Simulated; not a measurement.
**Single-point calculation, with input and output: SbH$_{5}$Te**

The run: single-point calculation of SbH$_{5}$Te, SMILES [TeH2].[SbH3]. Method and program: RKS B3LYP-D4/def2-TZVPPD.

The geometry: rigid move from PBE0-D4/def2-TZVP.

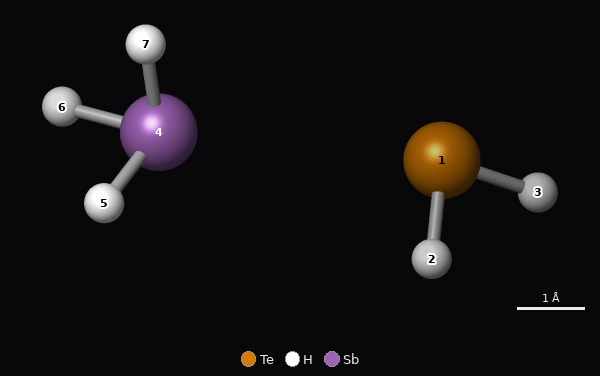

**Figure 1.** The input geometry (ball-and-stick view, seen at a tilt; atoms are numbered from 1 in the order of the input). Sticks mark near contacts. Bond lengths as drawn: H–Sb 1.71 Å and H–Te 1.65 to 1.66 Å.

**Input file**
```yaml
crystal:
  periodic: [false, false, false]
  atoms:
    - {symbol: Te, position_ang: [0.279759, 0.494765, -2.435011]}
    - {symbol: H, position_ang: [-0.094206, -1.102469, -2.222086]}
    - {symbol: H, position_ang: [0.352402, 0.270881, -4.079918]}
    - {symbol: Sb, position_ang: [-0.160063, 0.082954, 2.458452]}
    - {symbol: H, position_ang: [-0.464504, -1.255016, 3.471993]}
    - {symbol: H, position_ang: [-1.282506, 1.050838, 3.301956]}
    - {symbol: H, position_ang: [1.126299, 0.609884, 3.446196]}
basis:
  gaussian: {orbitals: "def2-TZVPPD.json"}
hamiltonian: {xc: {name: B3LYP}, dispersion: d4}
```

Launched with:
```bash
dft run in.yaml --threads 4 --pin off --events-out ev --progress --plain --max-ram 9574MiB
```

**The program's output**
```
Functional definition: B3LYP
  name "B3LYP"
  cite "Stephens, Devlin, Chabalowski & Frisch, J. Phys. Chem. 98, 11623 (1994) doi:10.1021/j100096a001"
  cite "Becke, Phys. Rev. A 38, 3098 (1988) doi:10.1103/PhysRevA.38.3098"
  cite "Lee, Yang & Parr, Phys. Rev. B 37, 785 (1988) doi:10.1103/PhysRevB.37.785"
  cite "Vosko, Wilk & Nusair, Can. J. Phys. 58, 1200 (1980) doi:10.1139/p80-159"
  parameter a0 = 0.2
  parameter ax = 0.72
  parameter ac = 0.81
  exchange = (1 - a0 - ax)*slater_x + ax*b88_x + a0*exact_x
  correlation = (1 - ac)*vwn_rpa_c + ac*lyp_c
1255 factors; their error is unknown
mean field evaluation 1: about -13915.8221 eV, gradient 1.2e1 eV
mean field evaluation 2: about -13916.0459 eV, gradient 1.1e1 eV
mean field evaluation 4: about -13916.3296 eV, gradient 6.5e-1 eV
mean field evaluation 8: about -13916.5916 eV, gradient 6.4e-1 eV
mean field evaluation 16: about -13916.5920 eV, gradient 8.8e-5 eV
mean field -13916.59197507 eV, -511.4253220790 hartree, gradient 1.5e-5 eV, S^2 0.000000; 0 other end points of the search recorded, 0 dependent functions left out
reference -13916.59229714 eV, -511.4253339149 hartree; 26, 26 occupied and 174, 174 virtual orbitals, 1255 factors
Total energy: -13916.74335879 eV, -511.4308853280 hartree
```

**Key numbers**

```tsv
quantity	value
outcome	converged
total energy	−13916.7434 eV
mean-field energy	−13916.5923 eV
dispersion energy	−0.1511 eV
SCF solution under orbital rotations	stable
hardware	4 threads of AMD EPYC, 15 GiB of memory available, shared host
wall time	0.7 s (CPU time 2.4 s)
peak memory	0.42 GiB
```
